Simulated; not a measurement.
# Which axis? Three views of SrO

SrO in the hexagonal space group P6₃/mmc; a = 3.478 Å and c = 6.086 Å. This is the relaxed structure, by LDA.

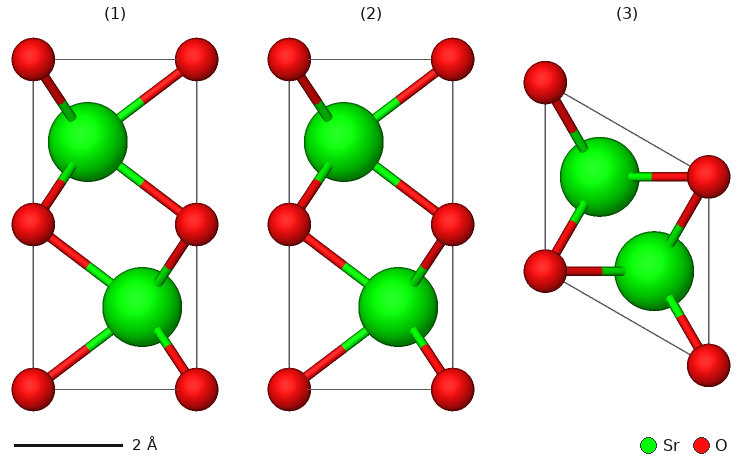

**Which panel looks down c?** Panel (3). Down c the outline of a hexagonal cell is a rhombus with angles of 60° and 120°, 3.48 Å on a side. The other two show rectangles of 3.01 by 6.09 Å, since a and b make an angle of 120° and so one of them is seen foreshortened.

Atoms that lie behind one another merge in such a view: the 14 balls drawn show at 8 places down a, 8 places down b and 6 places down c.

SrO normally takes another structure (Fm3̄m).

The run (cell relaxation, LDA, SrO, 4 atoms, k-mesh 9×9×4, cutoff 420 eV) took 5.1 s on 2 threads of Arm Neoverse V2, shared host.
